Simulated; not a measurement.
# C4H12FN2Sc: a spread of methods and bases

Aim: run C4H12FN2Sc under a spread of inputs, and see what each costs and gives.

Program: an electronic-structure code, Gaussian basis. Level of theory: the settings change from run to run. These are calculated values, not measurements.

## (1) The geometry

The structure was relaxed beforehand with PBE0-D4 in a triple-zeta def2 set.

SMILES `C[N](C)[Sc]([F])[N](C)C`, 20 atoms, charge 0, spin multiplicity 1.

Atoms are counted from 1 here; the program's logs count them from 0.

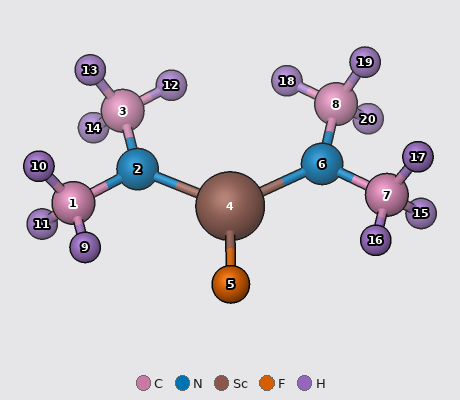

The structure; carbon pink, nitrogen blue, scandium brown, fluorine orange, hydrogen purple; atoms are numbered from 1 in the order of the file.

## (2) PBEsol/def2-TZVP

Set apart from the defaults: coordinates scaled by 1.25, D4 dispersion, high accuracy.

Input file in.yaml:

```yaml
crystal:
  periodic: [false, false, false]
  atoms:
    - {symbol: C, position_ang: [2.125184, -0.700832, -3.159972]}
    - {symbol: N, position_ang: [1.410139, -0.734450, -1.502335]}
    - {symbol: C, position_ang: [2.199430, -1.979445, -0.471979]}
    - {symbol: Sc, position_ang: [-0.429477, 0.840046, -0.949149]}
    - {symbol: F, position_ang: [-1.181498, 2.302701, -2.606178]}
    - {symbol: N, position_ang: [-1.507110, 0.925692, 1.287056]}
    - {symbol: C, position_ang: [-2.847063, 2.102214, 1.570811]}
    - {symbol: C, position_ang: [-1.159588, -0.041936, 2.762704]}
    - {symbol: H, position_ang: [1.518913, 0.248789, -3.938548]}
    - {symbol: H, position_ang: [3.470702, -0.412058, -3.134093]}
    - {symbol: H, position_ang: [1.986602, -1.909080, -3.804495]}
    - {symbol: H, position_ang: [1.653876, -2.002984, 0.782044]}
    - {symbol: H, position_ang: [3.548750, -1.748399, -0.326623]}
    - {symbol: H, position_ang: [2.065793, -3.244086, -0.999303]}
    - {symbol: H, position_ang: [-4.017743, 1.472320, 1.927506]}
    - {symbol: H, position_ang: [-3.105346, 2.835567, 0.443420]}
    - {symbol: H, position_ang: [-2.546731, 2.990841, 2.578087]}
    - {symbol: H, position_ang: [-0.142565, -0.930068, 2.544443]}
    - {symbol: H, position_ang: [-0.787191, 0.752734, 3.823398]}
    - {symbol: H, position_ang: [-2.255102, -0.767551, 3.173206]}
basis:
  gaussian: {orbitals: def2-TZVP}
hamiltonian: {xc: {name: PBEsol}, dispersion: d4}
accuracy: high
output: {forces: true}
```

Launch:

```sh
$ dft run in.yaml --threads 4 --pin off --events-out ev --progress --plain --max-ram 66560MiB --backend cuda --devices 0, --max-vram 37GiB
```

Log, cut to the lines that bear on the results:

```text
Functional definition: PBEsol
  name "PBEsol"
  cite "Perdew et al., Phys. Rev. Lett. 100, 136406 (2008) doi:10.1103/PhysRevLett.100.136406"
  cite "Perdew, Burke & Ernzerhof, Phys. Rev. Lett. 77, 3865 (1996) doi:10.1103/PhysRevLett.77.3865"
  parent pbesol
[...]
6588 factors; integrals over basis functions are off by at most 2.3e-7 eV
[...]
mean field -30650.05303480 eV, -1126.3686736768 hartree, gradient 5.0e-8 eV, S^2 0.000000; 3 other end points of the search recorded, 0 dependent functions left out
[...]
reference -30650.05304232 eV, -1126.3686739530 hartree; 40, 40 occupied and 294, 294 virtual orbitals, 6588 factors
Total energy: -30650.19973965 eV, -1126.3740649805 hartree
Atom 0 at     2.125184    -0.700832    -3.159972 Å, force     0.400164    -0.230117    -0.376769 eV/Å
Atom 1 at     1.410139    -0.734450    -1.502335 Å, force     1.073854    -0.780577    -0.638991 eV/Å
Atom 2 at     2.199430    -1.979445    -0.471979 Å, force     0.384019    -0.382840    -0.005483 eV/Å
Atom 3 at    -0.429477     0.840046    -0.949149 Å, force    -0.155787     0.292471    -0.337058 eV/Å
Atom 4 at    -1.181498     2.302701    -2.606178 Å, force     1.179616    -2.293962     2.599006 eV/Å
Atom 5 at    -1.507110     0.925692     1.287056 Å, force    -0.830193     0.301095     1.179757 eV/Å
Atom 6 at    -2.847063     2.102214     1.570811 Å, force    -0.397666     0.222123     0.384153 eV/Å
Atom 7 at    -1.159588    -0.041936     2.762704 Å, force    -0.152568    -0.068416     0.515668 eV/Å
Atom 8 at     1.518913     0.248789    -3.938548 Å, force     1.682425    -2.851547     2.642556 eV/Å
Atom 9 at     3.470702    -0.412058    -3.134093 Å, force    -4.091182    -0.864613     0.108688 eV/Å
Atom 10 at     1.986602    -1.909080    -3.804495 Å, force     0.333182     3.598241     2.106910 eV/Å
Atom 11 at     1.653876    -2.002984     0.782044 Å, force     1.486879     0.297475    -3.935280 eV/Å
Atom 12 at     3.548750    -1.748399    -0.326623 Å, force    -4.114602    -0.541637    -0.546865 eV/Å
Atom 13 at     2.065793    -3.244086    -0.999303 Å, force     0.302414     3.912727     1.456719 eV/Å
Atom 14 at    -4.017743     1.472320     1.927506 Å, force     3.640017     1.745945    -1.095161 eV/Å
Atom 15 at    -3.105346     2.835567     0.443420 Å, force     1.024560    -2.417005     3.324617 eV/Å
Atom 16 at    -2.546731     2.990841     2.578087 Å, force    -0.745288    -2.780890    -3.034503 eV/Å
Atom 17 at    -0.142565    -0.930068     2.544443 Å, force    -3.103130     2.830056     0.383266 eV/Å
Atom 18 at    -0.787191     0.752734     3.823398 Å, force    -1.144399    -2.258259    -3.333672 eV/Å
Atom 19 at    -2.255102    -0.767551     3.173206 Å, force     3.227684     2.269729    -1.397558 eV/Å
Dipole moment:     0.233291    -0.452459     0.513263 e Å
```

Wall time 10 s (1 × H100 (card shared with other runs) with 4 threads of AMD EPYC 7R13, shared host); peak host memory 1.5 GiB.

Largest force 4.236 eV/Å, dipole 3.47 D.

## (3) PBE0-DH/6-31G

Set apart from the defaults: unrestricted orbitals, atoms shaken by 0.15 Å.

Input file in.yaml:

```yaml
crystal:
  periodic: [false, false, false]
  atoms:
    - {symbol: C, position_ang: [1.865907, -0.424024, -2.162222]}
    - {symbol: N, position_ang: [1.228298, -0.703347, -1.176809]}
    - {symbol: C, position_ang: [1.571754, -1.715758, -0.302810]}
    - {symbol: Sc, position_ang: [-0.153095, 0.511721, -0.661942]}
    - {symbol: F, position_ang: [-0.923363, 1.840289, -2.154163]}
    - {symbol: N, position_ang: [-1.160521, 0.776270, 1.043967]}
    - {symbol: C, position_ang: [-2.358719, 1.877724, 1.215511]}
    - {symbol: C, position_ang: [-1.029818, 0.014784, 1.798795]}
    - {symbol: H, position_ang: [1.167552, 0.101685, -3.260328]}
    - {symbol: H, position_ang: [2.755167, -0.247892, -2.563529]}
    - {symbol: H, position_ang: [1.466860, -1.438969, -3.201363]}
    - {symbol: H, position_ang: [1.227814, -1.550153, 0.425064]}
    - {symbol: H, position_ang: [2.677701, -1.179405, -0.308254]}
    - {symbol: H, position_ang: [1.888910, -2.593367, -0.677823]}
    - {symbol: H, position_ang: [-3.273322, 1.018774, 1.438115]}
    - {symbol: H, position_ang: [-2.549086, 2.359032, 0.656738]}
    - {symbol: H, position_ang: [-2.018305, 2.286423, 2.283978]}
    - {symbol: H, position_ang: [-0.072813, -0.749009, 1.957700]}
    - {symbol: H, position_ang: [-0.730256, 0.772540, 3.029553]}
    - {symbol: H, position_ang: [-1.674372, -0.724517, 2.869727]}
basis:
  gaussian: {orbitals: 6-31G}
magnetization: {spin_polarized: true, initial_magnetization: 0}
hamiltonian: {xc: {name: PBE0-DH}}
output: {forces: true}
```

Launch:

```sh
$ dft run in.yaml --threads 4 --pin off --events-out ev --progress --plain --max-ram 66560MiB --backend cpu
```

Log, cut to the lines that bear on the results:

```text
Functional definition: PBE0-DH
  name "PBE0-DH"
  cite "Brémond & Adamo, J. Chem. Phys. 135, 024106 (2011) doi:10.1063/1.3604569"
  cite "Perdew, Burke & Ernzerhof, Phys. Rev. Lett. 77, 3865 (1996) doi:10.1103/PhysRevLett.77.3865"
[...]
1631 factors; integrals over basis functions are off by at most 2.0e-4 eV
[...]
mean field -30693.88675023 eV, -1127.9795330071 hartree, gradient 5.3e-6 eV, S^2 0.000000; 2 other end points of the search recorded, 0 dependent functions left out
12 core orbitals not correlated: weight in the atoms' cores, before any rotation towards them, 1.000 or more for the frozen orbitals, at most 0.000 for the correlated occupied ones
reference -30693.88679246 eV, -1127.9795345593 hartree; 28, 28 occupied and 76, 76 virtual orbitals, 1631 factors
second order -33.29295072 eV of doubles, -0.00000000 eV of singles
[...]
Atom 10 at     1.466860    -1.438969    -3.201363 Å, force     1.603568     0.969887     1.531201 eV/Å
Atom 11 at     1.227814    -1.550153     0.425064 Å, force    -9.060831     2.496790    19.382260 eV/Å
Atom 12 at     2.677701    -1.179405    -0.308254 Å, force    -0.961434    -2.531500     2.322086 eV/Å
Atom 13 at     1.888910    -2.593367    -0.677823 Å, force    -0.465071    -3.804779    -1.332195 eV/Å
Atom 14 at    -3.273322     1.018774     1.438115 Å, force     2.280266     3.063218    -0.466406 eV/Å
Atom 15 at    -2.549086     2.359032     0.656738 Å, force    -7.273340    20.859620   -24.800460 eV/Å
Atom 16 at    -2.018305     2.286423     2.283978 Å, force    -1.000670    -0.532356    -2.330877 eV/Å
Atom 17 at    -0.072813    -0.749009     1.957700 Å, force    -1.772659     1.836764    -1.411060 eV/Å
Atom 18 at    -0.730256     0.772540     3.029553 Å, force     0.281204    -0.991662    -1.007388 eV/Å
Atom 19 at    -1.674372    -0.724517     2.869727 Å, force    -0.461379     1.399363    -3.961641 eV/Å
Dipole moment:     0.323478    -0.359644     0.255964 e Å
```

Wall time 17 s (4 threads of AMD EPYC 7R13, shared host); peak memory 0.91 GiB.

Largest force 39.227 eV/Å, dipole 2.63 D, ⟨S²⟩ 0.000.

## (4) PBE/def2-TZVPD

This run has high accuracy.

Input file in.yaml:

```yaml
crystal:
  periodic: [false, false, false]
  atoms:
    - {symbol: C, position_ang: [1.700147, -0.560666, -2.527978]}
    - {symbol: N, position_ang: [1.128111, -0.587560, -1.201868]}
    - {symbol: C, position_ang: [1.759544, -1.583556, -0.377583]}
    - {symbol: Sc, position_ang: [-0.343581, 0.672037, -0.759320]}
    - {symbol: F, position_ang: [-0.945198, 1.842161, -2.084942]}
    - {symbol: N, position_ang: [-1.205688, 0.740554, 1.029645]}
    - {symbol: C, position_ang: [-2.277650, 1.681771, 1.256649]}
    - {symbol: C, position_ang: [-0.927670, -0.033549, 2.210163]}
    - {symbol: H, position_ang: [1.215131, 0.199031, -3.150838]}
    - {symbol: H, position_ang: [2.776561, -0.329647, -2.507274]}
    - {symbol: H, position_ang: [1.589282, -1.527264, -3.043596]}
    - {symbol: H, position_ang: [1.323100, -1.602388, 0.625635]}
    - {symbol: H, position_ang: [2.839000, -1.398719, -0.261299]}
    - {symbol: H, position_ang: [1.652635, -2.595269, -0.799442]}
    - {symbol: H, position_ang: [-3.214194, 1.177856, 1.542005]}
    - {symbol: H, position_ang: [-2.484277, 2.268453, 0.354736]}
    - {symbol: H, position_ang: [-2.037384, 2.392673, 2.062470]}
    - {symbol: H, position_ang: [-0.114052, -0.744054, 2.035555]}
    - {symbol: H, position_ang: [-0.629753, 0.602187, 3.058718]}
    - {symbol: H, position_ang: [-1.804082, -0.614041, 2.538565]}
basis:
  gaussian: {orbitals: def2-TZVPD}
hamiltonian: {xc: {name: PBE}}
accuracy: high
output: {forces: true}
```

Launch:

```sh
$ dft run in.yaml --threads 4 --pin off --events-out ev --progress --plain --max-ram 66560MiB --backend cuda --devices 0, --max-vram 37GiB
```

Log, cut to the lines that bear on the results:

```text
Functional definition: PBE
  name "PBE"
  cite "Perdew, Burke & Ernzerhof, Phys. Rev. Lett. 77, 3865 (1996) doi:10.1103/PhysRevLett.77.3865"
  parent pbe
[...]
7151 factors; integrals over basis functions are off by at most 3.3e-8 eV
[...]
mean field -30730.13662309 eV, -1129.3116912637 hartree, gradient 5.1e-8 eV, S^2 0.000000; 0 other end points of the search recorded, 0 dependent functions left out
[...]
reference -30730.13663056 eV, -1129.3116915384 hartree; 40, 40 occupied and 378, 378 virtual orbitals, 7151 factors
Total energy: -30730.13663056 eV, -1129.3116915384 hartree
Atom 0 at     1.700147    -0.560666    -2.527978 Å, force     0.003039     0.036710    -0.093276 eV/Å
Atom 1 at     1.128111    -0.587560    -1.201868 Å, force    -0.034188     0.024383     0.029241 eV/Å
Atom 2 at     1.759544    -1.583556    -0.377583 Å, force     0.009424    -0.045482     0.077651 eV/Å
[...]
Atom 10 at     1.589282    -1.527264    -3.043596 Å, force    -0.014308    -0.229774    -0.134425 eV/Å
Atom 11 at     1.323100    -1.602388     0.625635 Å, force    -0.093408    -0.012958     0.234616 eV/Å
Atom 12 at     2.839000    -1.398719    -0.261299 Å, force     0.263961     0.029748     0.032421 eV/Å
Atom 13 at     1.652635    -2.595269    -0.799442 Å, force    -0.012956    -0.250191    -0.092457 eV/Å
Atom 14 at    -3.214194     1.177856     1.542005 Å, force    -0.231280    -0.108263     0.075624 eV/Å
Atom 15 at    -2.484277     2.268453     0.354736 Å, force    -0.049781     0.131181    -0.193482 eV/Å
Atom 16 at    -2.037384     2.392673     2.062470 Å, force     0.042516     0.174499     0.197125 eV/Å
Atom 17 at    -0.114052    -0.744054     2.035555 Å, force     0.186750    -0.168102    -0.029288 eV/Å
Atom 18 at    -0.629753     0.602187     3.058718 Å, force     0.068389     0.141330     0.215955 eV/Å
Atom 19 at    -1.804082    -0.614041     2.538565 Å, force    -0.206192    -0.142077     0.094159 eV/Å
Dipole moment:     0.134603    -0.260456     0.295785 e Å
```

Run time: 15 s. Hardware: 1 × H100 (card shared with other runs) with 4 threads of AMD EPYC 7R13, shared host; peak host memory 1.7 GiB.

Largest force 0.365 eV/Å, dipole 2.00 D.

(Continued in part 2 of 2.)
